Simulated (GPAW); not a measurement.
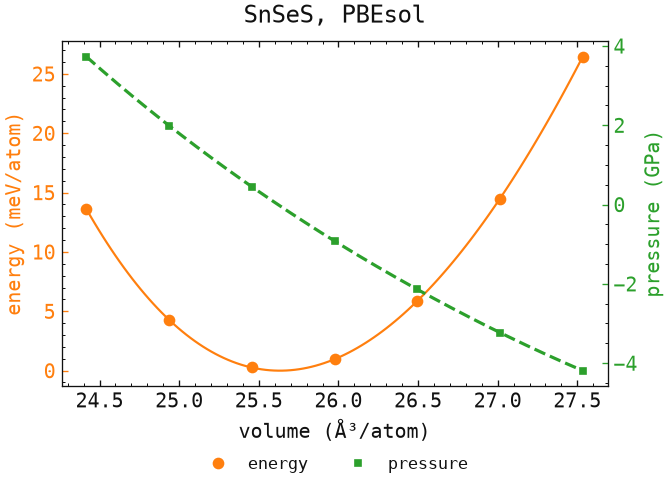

The picture above shows the energy and pressure against volume for SnSeS, space group P3m1 (No. 156).

Structure:
```yaml
crystal:
  lattice:
    - [3.76020, 0.00000, 0.00000]
    - [-1.88010, 3.25643, 0.00000]
    - [0.00000, 0.00000, 6.36403]
  atoms:
    - { symbol: Sn, position: [0.33333, 0.66667, 0.00765] }
    - { symbol: Se, position: [0.00000, 0.00000, 0.75771] }
    - { symbol: S, position: [0.66667, 0.33333, 0.23464] }
```

Calculation (GPAW 26.7.0): PAW DFT in plane waves, on a grid or in atomic orbitals, no spin polarisation; energies at scaled volumes of the given cell, shape and fractions fixed, counted from the fit's minimum, third-order Birch-Murnaghan fit. Level: PBEsol.

- k mesh: 7×7×4
- occupations: Fermi–Dirac
- smearing width: 0.05 eV
- potentials: PAW data sets made by gpaw setup for the functional
- wave cutoff: 600 eV
- program settings: basis pw

What equilibrium volume and bulk modulus follow from the curve?

Answer. A third-order Birch–Murnaghan fit gives V0 = 25.63 Å³/atom, B0 = 69 GPa and B′ = 4.8.

What does the pressure do across the range?

Answer. It falls from 3.73 GPa at volume 24.42 Å³/atom to −4.19 GPa at 27.53 Å³/atom, and changes sign near 25.63 Å³/atom.

Limits of the calculation: shape and atomic fractions are frozen while scaling, which makes layered, chain and framework solids too stiff.

Time and hardware: the PBEsol equation of state behind this (3 atoms in its input) took 3.6 min of wall time on one thread of Arm Neoverse V2. The host was shared with other jobs, which can slow a run.
